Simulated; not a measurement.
Run report: W$_{8}$C$_{8}$N, geometry relaxation (part 3 of 3)

Continued. System: W$_{8}$C$_{8}$N (slab, 17 atoms in the cell). Method: DFT PBE, scalar-relativistic, plane waves, PAW, no spin polarisation; cutoff 420 eV, 5×5×1 k-mesh, Gaussian smearing of 0.15 eV. The structure derives from an entry of the Crystallography Open Database. The input holds or restrains some coordinates. It belongs to a series of runs on one base structure; here: end point A relaxed.

Geometry of the input (Å; fractional positions):
```
5.7168  0.0000  0.0000
-2.8584  4.9509  0.0000
0.0000  0.0000  15.2064
W  0.0000  0.0000  0.0658
C  0.3333  0.1667  0.1580
W  0.0000  0.0000  0.2502
C  0.3333  0.1667  0.3424
W  0.0000  0.5000  0.0658
C  0.3333  0.6667  0.1580
W  0.0000  0.5000  0.2502
C  0.3333  0.6667  0.3424
W  0.5000  0.0000  0.0658
C  0.8333  0.1667  0.1580
W  0.5000  0.0000  0.2502
C  0.8333  0.1667  0.3424
W  0.5000  0.5000  0.0658
C  0.8333  0.6667  0.1580
W  0.5000  0.5000  0.2502
C  0.8333  0.6667  0.3424
N  0.1650  0.8215  0.3674
```

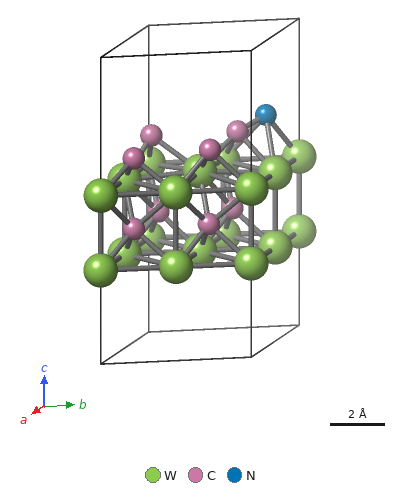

The geometry at step 4 of the log (ball-and-stick view of the cell of the calculation, with the vacuum cut short, seen slightly off an axis).

Output, continued
```
  k-point 2: bands = ["-69.5205", "-68.8699", "-68.8170", "-68.7939", "-68.7821", "-68.5658", "-68.5398", "-68.5242", "-33.8232", "-33.8164", "-33.7424", "-33.4578", "-33.3829", "-33.3635", "-33.3563", "-33.3254", "-33.2741", "-33.2555", "-33.2169", "-33.1067", "-33.0007", "-32.9879", "-32.9572", "-32.9451", "-32.9177", "-32.8696", "-32.8067", "-32.8038", "-32.7882", "-32.7580", "-32.7006", "-32.6470", "-15.2313", "-7.9576", "-7.2993", "-7.2648", "-6.8491", "-6.2155", "-6.0905", "-5.3607", "-3.7079", "-2.3991", "-1.8058", "-1.4395", "-1.2002", "-1.1310", "-0.9821", "-0.8061", "-0.5110", "-0.2930", "-0.0776", "0.3124", "0.4249", "0.6607", "1.5528", "1.5686", "1.7460", "2.0573", "2.1684", "2.3948", "2.5819", "2.9099", "2.9457", "3.2530", "3.4156", "3.5472", "3.6810", "3.7340", "3.8316", "3.9163", "3.9359", "4.0617", "4.1475", "4.3073", "4.5852", "5.0871", "5.9927", "6.0811", "6.5640", "6.6002", "6.6912", "6.9340", "6.9435", "7.0807", "7.4210", "7.4428", "7.7531", "7.8234", "8.6654", "8.9222", "9.2815", "9.3072"]
  k-point 12: bands = ["-69.5205", "-68.8718", "-68.8159", "-68.7943", "-68.7810", "-68.5683", "-68.5373", "-68.5241", "-33.8224", "-33.8182", "-33.7714", "-33.4778", "-33.4070", "-33.3734", "-33.3386", "-33.3373", "-33.2965", "-33.2799", "-33.2498", "-33.1281", "-33.0299", "-32.9564", "-32.9084", "-32.8749", "-32.8568", "-32.8411", "-32.8325", "-32.8008", "-32.7975", "-32.7323", "-32.6988", "-32.6610", "-15.2344", "-8.0399", "-7.3295", "-7.2594", "-6.5982", "-6.4977", "-5.9694", "-5.3914", "-3.7756", "-2.3783", "-1.9363", "-1.5563", "-1.3178", "-1.0761", "-1.0286", "-0.8956", "-0.5701", "-0.5235", "-0.0426", "0.4161", "0.7470", "1.1436", "1.3596", "1.4772", "1.6813", "1.8243", "2.0351", "2.2780", "2.6396", "2.7871", "2.8991", "3.2134", "3.5070", "3.5700", "3.5846", "3.8940", "3.9553", "4.1301", "4.1747", "4.2555", "4.2884", "4.3628", "4.7998", "5.1733", "5.6287", "6.1328", "6.4934", "6.6051", "6.7948", "6.9373", "7.1385", "7.3074", "7.5139", "7.6908", "8.2322", "8.3315", "8.5740", "8.6802", "8.9275", "9.2218"]
--- Relaxed structure (6 steps of the walk, 6 accepted, 0 SCFs on fresh bases) ---
  F+E_penalty+E_count = -85454.44694436 eV   max|allowed force component| = 1.978e-2 eV/Å
  atoms:
    - { symbol: W, position: [0.0, 0.0, 0.0657616] }
    - { symbol: C, position: [0.3371481341274146, 0.17427713099202582, 0.1557876221342855] }
    - { symbol: W, position: [-0.001317445519687384, 0.0013173217277371338, 0.2500602572639063] }
    - { symbol: C, position: [0.3081747732238591, 0.11645418891707976, 0.34408863994899774] }
    - { symbol: W, position: [-2.7755575615628914e-17, 0.49999999999999994, 0.0657616] }
    - { symbol: C, position: [0.33717273159823413, 0.6628210891677545, 0.15579196648639101] }
    - { symbol: W, position: [-0.0012527579596510185, 0.4974888286111958, 0.25005509411395127] }
    - { symbol: C, position: [0.3080863640874543, 0.6919613158510877, 0.3441440542547129] }
    - { symbol: W, position: [0.5, 0.0, 0.0657616] }
    - { symbol: C, position: [0.8333241468557698, 0.16674649586422877, 0.15267963854221525] }
    - { symbol: W, position: [0.5025612382087605, 0.0012793728181985668, 0.2500574328685589] }
    - { symbol: C, position: [0.8333155808399899, 0.1667542885214533, 0.3259956971487713] }
    - { symbol: W, position: [0.5, 0.49999999999999994, 0.0657616] }
    - { symbol: C, position: [0.8256900583113088, 0.6628307715717559, 0.15579182365371685] }
    - { symbol: W, position: [0.49996901914169356, 0.5000529475243158, 0.2669570360933925] }
    - { symbol: C, position: [0.8836118363941233, 0.6918818960793147, 0.34411775599199906] }
    - { symbol: N, position: [0.1665866139347964, 0.8334846626062005, 0.3747638892284041] }
```

Trajectory as extended XYZ (Å, eV, eV/Å), 6 frames, from step=1 to step=6
```
17
Lattice="5.7168 0.0000 0.0000 -2.8584 4.9509 0.0000 0.0000 0.0000 15.2064" Properties=species:S:1:pos:R:3:forces:R:3 step=1 energy=-85451.91634
W     0.0000    0.0000    1.0000    0.0549  -0.0393   0.1167
C     1.4292    0.8251    2.4021   -0.0049   0.1464  -1.3376
W     0.0000    0.0000    3.8043   -0.9531   0.6371   2.1834
C     1.4292    0.8251    5.2064    0.0352  -3.0849  -0.7301
W    -1.4292    2.4754    1.0000    0.0036   0.0690   0.1608
C     0.0000    3.3006    2.4021    0.1205  -0.0592  -1.3973
W    -1.4292    2.4754    3.8043   -0.0609  -1.0692   2.0017
C     0.0000    3.3006    5.2064   -3.1886   1.7242  -0.2392
W     2.8584    0.0000    1.0000   -0.0542  -0.0432   0.1346
C     4.2876    0.8251    2.4021   -0.0162   0.0298  -0.9280
W     2.8584    0.0000    3.8043    0.8861   0.6670   2.1309
C     4.2876    0.8251    5.2064    0.0272  -0.0776  -3.4068
W     1.4292    2.4754    1.0000   -0.0059   0.0091   0.3872
C     2.8584    3.3006    2.4021   -0.1247  -0.0560  -1.3738
W     1.4292    2.4754    3.8043    0.0317  -0.0807   2.9728
C     2.8584    3.3006    5.2064    3.0360   1.5967  -0.4523
N    -1.4047    4.0671    5.5864    0.2133  -0.3693  -0.2261
17
Lattice="5.7168 0.0000 0.0000 -2.8584 4.9509 0.0000 0.0000 0.0000 15.2064" Properties=species:S:1:pos:R:3:forces:R:3 step=2 energy=-85453.82779
W     0.0000    0.0000    1.0000    0.0727  -0.0385   0.1583
C     1.4289    0.8556    2.3878   -0.0001  -0.0526  -0.5203
W    -0.0100    0.0055    3.8171   -0.1226   0.0625   0.2867
C     1.4295    0.6961    5.2016    0.0323  -2.2917  -0.0169
W    -1.4292    2.4754    1.0000   -0.0006   0.1165   0.1992
C     0.0283    3.2850    2.3864   -0.0519   0.0273  -0.5400
W    -1.4288    2.4691    3.8174   -0.0066  -0.2143   0.2362
C    -0.0980    3.3545    5.2206   -2.1693   1.1548   0.2097
W     2.8584    0.0000    1.0000   -0.0889  -0.0473   0.1787
C     4.2860    0.8273    2.3729   -0.0226   0.0428  -0.6620
W     2.8660    0.0036    3.8182    0.1627   0.0930   0.2543
C     4.2888    0.8206    5.0115   -0.0035   0.0073  -0.6395
W     1.4292    2.4754    1.0000   -0.0063   0.0107   0.7727
C     2.8309    3.2859    2.3868    0.0503   0.0264  -0.5277
W     1.4314    2.4719    3.9556   -0.0061   0.0101   0.9906
C     2.9654    3.3593    5.2125    2.1329   1.0967   0.0994
N    -1.4013    4.0641    5.6858    0.0275  -0.0036  -0.4757
17
Lattice="5.7168 0.0000 0.0000 -2.8584 4.9509 0.0000 0.0000 0.0000 15.2064" Properties=species:S:1:pos:R:3:forces:R:3 step=3 energy=-85454.25899
W     0.0000    0.0000    1.0000    0.2010  -0.1129  -0.8249
C     1.4304    0.8732    2.3583    0.0015  -0.1128   0.1089
W    -0.0125    0.0000    3.7604    0.1395  -0.0466   0.5604
C     1.4316    0.5022    5.1750    0.0177   1.1004   0.3892
W    -1.4292    2.4754    1.0000   -0.0025   0.2784  -0.8220
C     0.0452    3.2728    2.3542   -0.1119   0.0663   0.1006
W    -1.4250    2.4636    3.7663    0.0059  -0.1815   0.4766
C    -0.2515    3.4390    5.2200    1.5634  -0.8710  -0.1283
W     2.8584    0.0000    1.0000   -0.2195  -0.1209  -0.8269
C     4.2848    0.8307    2.3003   -0.0049   0.0035   0.0118
W     2.8744   -0.0029    3.7629   -0.0392   0.0054   0.5274
C     4.2918    0.8160    4.9051   -0.0402   0.0822   0.1967
W     1.4292    2.4754    1.0000    0.0217  -0.0459   0.4535
C     2.8157    3.2729    2.3561    0.1034   0.0592   0.0979
W     1.4317    2.4702    4.0832    0.0170  -0.0392  -0.4981
C     3.1270    3.4463    5.2000   -1.2910  -0.7322   0.1042
N    -1.4071    4.0823    5.7133   -0.3618   0.6677   0.0696
17
Lattice="5.7168 0.0000 0.0000 -2.8584 4.9509 0.0000 0.0000 0.0000 15.2064" Properties=species:S:1:pos:R:3:forces:R:3 step=4 energy=-85454.38785
W     0.0000    0.0000    1.0000    0.1560  -0.0908   0.2035
C     1.4298    0.8521    2.3822    0.0064   0.0825  -0.0517
W    -0.0099    0.0028    3.8432   -0.1025   0.0364  -0.6524
C     1.4369    0.5801    5.2601   -0.0493  -0.0831  -0.0974
W    -1.4292    2.4754    1.0000    0.0027   0.1654   0.0969
C     0.0260    3.2859    2.3763    0.0805  -0.0698  -0.0062
W    -1.4248    2.4484    3.8328   -0.0305   0.1677  -0.4834
C    -0.2065    3.4117    5.2590   -0.0260   0.0620  -0.1681
W     2.8584    0.0000    1.0000   -0.1492  -0.0898   0.1461
C     4.2861    0.8263    2.3277    0.0625  -0.0782   0.0957
W     2.8778    0.0032    3.8378   -0.0197   0.0002  -0.5625
C     4.2868    0.8253    5.0133    0.0842  -0.1191  -0.2861
W     1.4292    2.4754    1.0000    0.0182  -0.0242   0.9976
C     2.8342    3.2862    2.3791   -0.0632  -0.0662  -0.0202
W     1.4332    2.4699    4.0387   -0.0248   0.0405   0.3492
C     3.0733    3.4077    5.2587    0.0172   0.1122  -0.1297
N    -1.4265    4.1200    5.6775    0.0374  -0.0455   0.5718
17
Lattice="5.7168 0.0000 0.0000 -2.8584 4.9509 0.0000 0.0000 0.0000 15.2064" Properties=species:S:1:pos:R:3:forces:R:3 step=5 energy=-85454.44536
W     0.0000    0.0000    1.0000    0.1751  -0.0969  -0.3038
C     1.4287    0.8665    2.3686   -0.0048  -0.0379  -0.0148
W    -0.0118    0.0090    3.7988    0.0001  -0.0260   0.0595
C     1.4254    0.5754    5.2327    0.0294   0.0418  -0.0095
W    -1.4292    2.4754    1.0000   -0.0051   0.2091  -0.2737
C     0.0342    3.2808    2.3695   -0.0503   0.0413   0.0129
W    -1.4327    2.4659    3.8022    0.0561  -0.0271   0.0094
C    -0.2183    3.4298    5.2316    0.0065  -0.0299   0.0141
W     2.8584    0.0000    1.0000   -0.1811  -0.0946  -0.2847
C     4.2879    0.8254    2.3192   -0.0272   0.0248   0.0449
W     2.8660    0.0106    3.8006    0.0410  -0.0655   0.0297
C     4.2884    0.8240    4.9527   -0.0505   0.0690   0.0323
W     1.4292    2.4754    1.0000   -0.0117   0.0139   0.7547
C     2.8230    3.2807    2.3689    0.0324   0.0366  -0.0049
W     1.4260    2.4796    4.0584    0.0219  -0.0338   0.0118
C     3.0727    3.4319    5.2329   -0.0068  -0.0636  -0.0012
N    -1.4299    4.1264    5.7050   -0.0251   0.0389  -0.0762
17
Lattice="5.7168 0.0000 0.0000 -2.8584 4.9509 0.0000 0.0000 0.0000 15.2064" Properties=species:S:1:pos:R:3:forces:R:3 step=6 energy=-85454.44694
W     0.0000    0.0000    1.0000    0.1703  -0.0983  -0.2607
C     1.4292    0.8628    2.3690   -0.0020  -0.0049  -0.0038
W    -0.0113    0.0065    3.8025   -0.0003   0.0024  -0.0198
C     1.4289    0.5766    5.2324   -0.0006  -0.0027   0.0160
W    -1.4292    2.4754    1.0000   -0.0004   0.1992  -0.2628
C     0.0329    3.2815    2.3690   -0.0080   0.0058  -0.0031
W    -1.4292    2.4630    3.8024   -0.0083  -0.0032  -0.0116
C    -0.2166    3.4258    5.2332    0.0047  -0.0025   0.0087
W     2.8584    0.0000    1.0000   -0.1716  -0.0986  -0.2620
C     4.2873    0.8255    2.3217    0.0053  -0.0063   0.0146
W     2.8694    0.0063    3.8025   -0.0033   0.0097  -0.0151
C     4.2872    0.8256    4.9572    0.0022  -0.0028   0.0114
W     1.4292    2.4754    1.0000    0.0008  -0.0009   0.7853
C     2.8257    3.2816    2.3690    0.0044   0.0062  -0.0042
W     1.4289    2.4757    4.0595    0.0035  -0.0018  -0.0090
C     3.0737    3.4254    5.2328    0.0003   0.0010   0.0118
N    -1.4301    4.1265    5.6988    0.0029  -0.0022   0.0041
```

Results in brief

| quantity | value |
| --- | --- |
| outcome | converged under the restraints of the input |
| electrons treated | 149 |
| free energy | −85454.4469 eV |
| Fermi energy | 4.978 eV |
| final volume | 430.39 Å³ |
| largest force (length of the vector) at the end, held atoms and coordinates included | 0.785 eV/Å |
| hardware | 4 threads of Intel Xeon (Sapphire Rapids), 16 GiB of memory available, shared host |
| wall time | 89 s (CPU time 5.5 min) |
| peak memory | 1.5 GiB |

Warnings of the run: the exchange-correlation potential is rough where the density is thin. Spin–orbit coupling is left out, which matters for W. The cell holds an odd number of electrons but the run has no spin polarisation.
